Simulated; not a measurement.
# C₅H₈: single points with varied inputs

Aim: run C₅H₈ under a spread of inputs, and see what each costs and gives.

Method: the settings change from run to run; program: unnamed code, Gaussian basis.

### Step 1. The molecule

The geometry comes from an earlier relaxation with PBE0-D4 in a triple-zeta def2 set; it is a stationary point, not always the lowest conformer.

13 atoms, charge 0, spin multiplicity 1.

Atoms are counted from 1 here; the program's logs count them from 0.

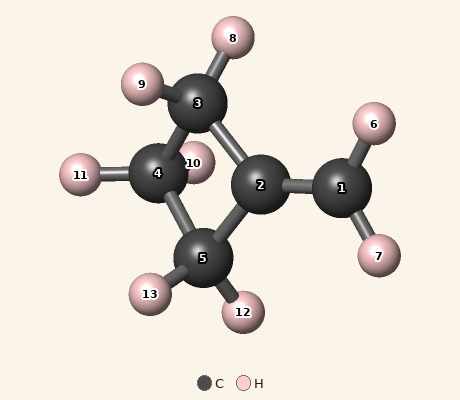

The geometry (carbon dark grey, hydrogen pink); atoms are numbered from 1 in the order of the file.

### Step 2. wB97X/cc-pVTZ-DK

This run has charge +1, multiplicity 2, density fitting with cc-pVTZ-jkfit, the search for lower states set to full.

in.yaml

```yaml
crystal:
  periodic: [false, false, false]
  atoms:
    - {symbol: C, position_ang: [-0.970417, 1.718627, 0.226024]}
    - {symbol: C, position_ang: [-0.246924, 0.614789, 0.161223]}
    - {symbol: C, position_ang: [-0.353495, -0.747433, 0.806901]}
    - {symbol: C, position_ang: [0.504632, -1.300711, -0.356503]}
    - {symbol: C, position_ang: [0.885000, 0.153132, -0.727313]}
    - {symbol: H, position_ang: [-1.809859, 1.803135, 0.907895]}
    - {symbol: H, position_ang: [-0.752115, 2.574562, -0.403538]}
    - {symbol: H, position_ang: [-1.354237, -1.159627, 0.948439]}
    - {symbol: H, position_ang: [0.178274, -0.789357, 1.762516]}
    - {symbol: H, position_ang: [-0.110556, -1.767332, -1.127004]}
    - {symbol: H, position_ang: [1.319203, -1.976676, -0.095764]}
    - {symbol: H, position_ang: [0.848188, 0.441659, -1.779381]}
    - {symbol: H, position_ang: [1.862295, 0.435212, -0.323464]}
basis:
  gaussian: {orbitals: cc-pVTZ-DK, fitting: {mean_field: cc-pVTZ-jkfit}}
total_charge: 1
magnetization: {spin_polarized: true, initial_magnetization: 1}
hamiltonian: {xc: {name: wB97X}}
scf: {lower_state_search: full}
output: {forces: true}
```

Command:

```console
$ dft run in.yaml --threads 4 --pin off --events-out ev --progress --plain --max-ram 10444MiB
```

Log, cut to the lines that bear on the results:

```text
Functional definition: wB97X
  name "wB97X"
  cite "Chai & Head-Gordon, J. Chem. Phys. 128, 084106 (2008) doi:10.1063/1.2834918"
  cite "Becke, J. Chem. Phys. 107, 8554 (1997) doi:10.1063/1.475007"
[...]
  # The coefficients of nought are those of the uniform gas.
[...]
      + exact_x_lr(omega)
[...]
      + integral(e_c_pw_opposite_spin*poly(b97_u_opposite, 1, cos1, cos2, cos3, cos4))
635 factors; integrals over basis functions are off by at most 7.0e-1 eV
635 factors; integrals over basis functions are off by at most 3.8e-7 eV
[...]
mean field -5307.46868411 eV, -195.0458766097 hartree, gradient 7.9e-5 eV, S^2 0.753465; 6 other end points of the search recorded, 0 dependent functions left out
[...]
reference -5307.46865329 eV, -195.0458754768 hartree; 19, 18 occupied and 243, 244 virtual orbitals, 635 factors
Total energy: -5307.46865329 eV, -195.0458754768 hartree
Relativity: scalar
Atom 0 at    -0.970417     1.718627     0.226024 Å, force    -2.452587     3.639545     0.163914 eV/Å
Atom 1 at    -0.246924     0.614789     0.161223 Å, force     3.306622    -4.934022    -0.229265 eV/Å
Atom 2 at    -0.353495    -0.747433     0.806901 Å, force    -0.178532     0.427740    -0.637834 eV/Å
Atom 3 at     0.504632    -1.300711    -0.356503 Å, force     0.240917    -0.126060     0.121510 eV/Å
Atom 4 at     0.885000     0.153132    -0.727313 Å, force    -0.779895    -0.007276     0.106630 eV/Å
Atom 5 at    -1.809859     1.803135     0.907895 Å, force     0.000368     0.021654     0.020958 eV/Å
Atom 6 at    -0.752115     2.574562    -0.403538 Å, force     0.009376     0.026073     0.011135 eV/Å
Atom 7 at    -1.354237    -1.159627     0.948439 Å, force    -0.057995     0.196775     0.165746 eV/Å
Atom 8 at     0.178274    -0.789357     1.762516 Å, force    -0.015884     0.113513     0.068950 eV/Å
Atom 9 at    -0.110556    -1.767332    -1.127004 Å, force     0.033602     0.099588     0.085589 eV/Å
Atom 10 at     1.319203    -1.976676    -0.095764 Å, force    -0.121959     0.166675    -0.000576 eV/Å
Atom 11 at     0.848188     0.441659    -1.779381 Å, force     0.019855     0.253484     0.069218 eV/Å
Atom 12 at     1.862295     0.435212    -0.323464 Å, force    -0.003887     0.122309     0.054025 eV/Å
Dipole moment:    -0.236870     0.488115     0.095469 e Å
```

Wall time 41 s (4 threads of Intel Xeon Platinum 8375C at 2.90GHz, shared host); peak memory 1.1 GiB.

Largest force 5.944 eV/Å, ⟨S²⟩ 0.753.

### Step 3. PBE0/6-31G*

Set apart from the defaults: unrestricted orbitals, D4 dispersion.

Changes to in.yaml since step 2:

```diff
@@ -17,7 +17,5 @@
 basis:
-  gaussian: {orbitals: cc-pVTZ-DK, fitting: {mean_field: cc-pVTZ-jkfit}}
-total_charge: 1
-magnetization: {spin_polarized: true, initial_magnetization: 1}
-hamiltonian: {xc: {name: wB97X}}
-scf: {lower_state_search: full}
+  gaussian: {orbitals: "6-31G*"}
+magnetization: {spin_polarized: true, initial_magnetization: 0}
+hamiltonian: {xc: {name: PBE0}, dispersion: d4}
 output: {forces: true}
```

Same command.

Log, cut to the lines that bear on the results:

```text
Functional definition: PBE0
  name "PBE0"
  cite "Adamo & Barone, J. Chem. Phys. 110, 6158 (1999) doi:10.1063/1.478522"
  cite "Perdew, Burke & Ernzerhof, Phys. Rev. Lett. 77, 3865 (1996) doi:10.1103/PhysRevLett.77.3865"
  parent pbe
[...]
976 factors; integrals over basis functions are off by at most 7.1e-4 eV
[...]
mean field -5307.64303343 eV, -195.0522838291 hartree, gradient 2.0e-5 eV, S^2 0.000000; 0 other end points of the search recorded, 0 dependent functions left out
[...]
reference -5307.64304992 eV, -195.0522844348 hartree; 19, 19 occupied and 72, 72 virtual orbitals, 976 factors
Total energy: -5307.84959159 eV, -195.0598747013 hartree
Atom 0 at    -0.970417     1.718627     0.226024 Å, force    -0.133447     0.183176     0.003556 eV/Å
Atom 1 at    -0.246924     0.614789     0.161223 Å, force     0.107488    -0.154701    -0.003399 eV/Å
[...]
Atom 3 at     0.504632    -1.300711    -0.356503 Å, force    -0.015241     0.039874     0.011943 eV/Å
Atom 4 at     0.885000     0.153132    -0.727313 Å, force     0.014094    -0.021943     0.008201 eV/Å
Atom 5 at    -1.809859     1.803135     0.907895 Å, force    -0.076693     0.036019     0.052326 eV/Å
Atom 6 at    -0.752115     2.574562    -0.403538 Å, force     0.000593     0.090577    -0.042832 eV/Å
Atom 7 at    -1.354237    -1.159627     0.948439 Å, force    -0.103418    -0.055897     0.022987 eV/Å
Atom 8 at     0.178274    -0.789357     1.762516 Å, force     0.040235    -0.026036     0.099245 eV/Å
Atom 9 at    -0.110556    -1.767332    -1.127004 Å, force    -0.055809    -0.047107    -0.072690 eV/Å
Atom 10 at     1.319203    -1.976676    -0.095764 Å, force     0.084397    -0.074677     0.024297 eV/Å
Atom 11 at     0.848188     0.441659    -1.779381 Å, force     0.008327     0.025844    -0.116133 eV/Å
Atom 12 at     1.862295     0.435212    -0.323464 Å, force     0.106436     0.022083     0.016948 eV/Å
Dipole moment:     0.054807    -0.097188    -0.012860 e Å
```

Wall time 2.4 s (4 threads of Intel Xeon Platinum 8375C at 2.90GHz, shared host); peak memory 0.25 GiB.

Largest force 0.227 eV/Å, dipole 0.54 D, ⟨S²⟩ 0.000.

### Step 4. r2SCAN/aug-cc-pVTZ

Options: coordinates scaled by 1.25, a point charge of 2.00 e beside it, rVV10 dispersion, the search for lower states set to off.

in.yaml

```yaml
crystal:
  periodic: [false, false, false]
  atoms:
    - {symbol: C, position_ang: [-1.213021, 2.148284, 0.282530]}
    - {symbol: C, position_ang: [-0.308655, 0.768487, 0.201529]}
    - {symbol: C, position_ang: [-0.441869, -0.934292, 1.008626]}
    - {symbol: C, position_ang: [0.630790, -1.625888, -0.445629]}
    - {symbol: C, position_ang: [1.106249, 0.191415, -0.909142]}
    - {symbol: H, position_ang: [-2.262324, 2.253919, 1.134868]}
    - {symbol: H, position_ang: [-0.940143, 3.218202, -0.504422]}
    - {symbol: H, position_ang: [-1.692796, -1.449533, 1.185548]}
    - {symbol: H, position_ang: [0.222843, -0.986696, 2.203145]}
    - {symbol: H, position_ang: [-0.138195, -2.209165, -1.408754]}
    - {symbol: H, position_ang: [1.649004, -2.470845, -0.119705]}
    - {symbol: H, position_ang: [1.060235, 0.552074, -2.224226]}
    - {symbol: H, position_ang: [2.327869, 0.544016, -0.404330]}
basis:
  gaussian: {orbitals: aug-cc-pVTZ, point_charges: [{charge: 2.00, position_ang: [7.262, -0.478, 0.898]}]}
hamiltonian: {xc: {name: r2SCAN}, dispersion: rvv10}
scf: {lower_state_search: off}
output: {forces: true}
```

Launched as before.

Log, cut to the lines that bear on the results:

```text
Functional definition: r2SCAN+rVV10
  name "r2SCAN+rVV10"
  cite "Furness, Kaplan, Ning, Perdew & Sun, J. Phys. Chem. Lett. 11, 8208 (2020) doi:10.1021/acs.jpclett.0c02405"
  cite "Furness, Kaplan, Ning, Perdew & Sun, J. Phys. Chem. Lett. 11, 9248 (2020) doi:10.1021/acs.jpclett.0c03077"
  cite "Vydrov & Van Voorhis, J. Chem. Phys. 133, 244103 (2010) doi:10.1063/1.3521275"
  cite "Sabatini, Gorni & de Gironcoli, Phys. Rev. B 87, 041108(R) (2013) doi:10.1103/PhysRevB.87.041108"
  cite "Ning et al., Phys. Rev. B 106, 075422 (2022) doi:10.1103/PhysRevB.106.075422"
  parent "r2scan"
[...]
1497 factors; their error is unknown
[...]
mean field -5298.54314362 eV, -194.7178690465 hartree, gradient 7.2e-6 eV, S^2 0.000000; 0 other end points of the search recorded, 0 dependent functions left out
[...]
Atom 5 at    -2.262324     2.253919     1.134868 Å, force     3.660659    -0.557709    -2.884492 eV/Å
Atom 6 at    -0.940143     3.218202    -0.504422 Å, force    -0.796781    -3.775932     2.639201 eV/Å
Atom 7 at    -1.692796    -1.449533     1.185548 Å, force     4.120190     1.721453    -0.764132 eV/Å
Atom 8 at     0.222843    -0.986696     2.203145 Å, force    -2.074958     0.226319    -3.904762 eV/Å
Atom 9 at    -0.138195    -2.209165    -1.408754 Å, force     2.521872     2.044670     3.185216 eV/Å
Atom 10 at     1.649004    -2.470845    -0.119705 Å, force    -3.211442     2.800479    -0.931683 eV/Å
Atom 11 at     1.060235     0.552074    -2.224226 Å, force     0.061097    -1.225251     4.296294 eV/Å
Atom 12 at     2.327869     0.544016    -0.404330 Å, force    -3.710579    -1.076254    -1.435736 eV/Å
Dipole moment:    -0.555405     0.016037    -0.033841 e Å
Checks for a lower state left out: stability, starts, cluster_reference, orbital_swaps, neighbouring_geometries, increment
```

Wall time 9.5 s (4 threads of Intel Xeon Platinum 8375C at 2.90GHz, shared host); peak memory 0.77 GiB.

Largest force 4.694 eV/Å, dipole 2.67 D.

### Step 5. rPW86-PBE/6-31++G**

Options: unrestricted orbitals, atoms shaken by 0.08 Å, density fitting with cc-pVTZ-jkfit, D3(BJ) with three-body dispersion.

in.yaml

```yaml
crystal:
  periodic: [false, false, false]
  atoms:
    - {symbol: C, position_ang: [-0.976825, 1.681438, 0.300940]}
    - {symbol: C, position_ang: [-0.324507, 0.558464, 0.203565]}
    - {symbol: C, position_ang: [-0.434914, -0.732182, 0.807472]}
    - {symbol: C, position_ang: [0.608031, -1.220053, -0.392459]}
    - {symbol: C, position_ang: [0.938340, 0.080540, -0.764252]}
    - {symbol: H, position_ang: [-1.877896, 1.808499, 0.877898]}
    - {symbol: H, position_ang: [-0.792224, 2.574280, -0.300864]}
    - {symbol: H, position_ang: [-1.310956, -1.077091, 0.884101]}
    - {symbol: H, position_ang: [0.273749, -0.756748, 1.792377]}
    - {symbol: H, position_ang: [-0.051743, -1.891087, -1.064969]}
    - {symbol: H, position_ang: [1.335613, -1.938041, -0.175546]}
    - {symbol: H, position_ang: [0.665829, 0.474077, -1.784228]}
    - {symbol: H, position_ang: [1.796434, 0.272429, -0.226801]}
basis:
  gaussian: {orbitals: "6-31++G**", fitting: {mean_field: cc-pVTZ-jkfit}}
magnetization: {spin_polarized: true, initial_magnetization: 0}
hamiltonian: {xc: {name: rPW86-PBE}, dispersion: d3bjatm}
```

Same command.

Log:

```text
Functional definition: rPW86-PBE
  name "rPW86-PBE"
  cite "Murray, Lee & Langreth, J. Chem. Theory Comput. 5, 2754 (2009) doi:10.1021/ct900365q"
  cite "Perdew, Burke & Ernzerhof, Phys. Rev. Lett. 77, 3865 (1996) doi:10.1103/PhysRevLett.77.3865"
  parent pbe
  exchange = rpw86_x
  correlation = pbe_c
635 factors; integrals over basis functions are off by at most 1.3e-1 eV
mean field evaluation 1: about -5303.5122 eV, gradient 6.3e1 eV
mean field evaluation 2: about -5201.9466 eV, gradient 1.4e2 eV
mean field evaluation 4: about -5322.1185 eV, gradient 2.3e1 eV
mean field evaluation 8: about -5324.6206 eV, gradient 3.2e-1 eV
mean field evaluation 16: about -5324.6164 eV, gradient 8.3e-5 eV
mean field -5324.61636171 eV, -195.6760421383 hartree, gradient 1.7e-5 eV, S^2 0.000000; 0 other end points of the search recorded, 0 dependent functions left out
reference -5324.61656253 eV, -195.6760495181 hartree; 19, 19 occupied and 124, 124 virtual orbitals, 635 factors
Total energy: -5324.88069953 eV, -195.6857563740 hartree
```

Run time: 4.3 s. Hardware: 4 threads of Intel Xeon Platinum 8375C at 2.90GHz, shared host; peak memory 0.34 GiB.

⟨S²⟩ 0.000.

(Continued in part 2 of 2.)
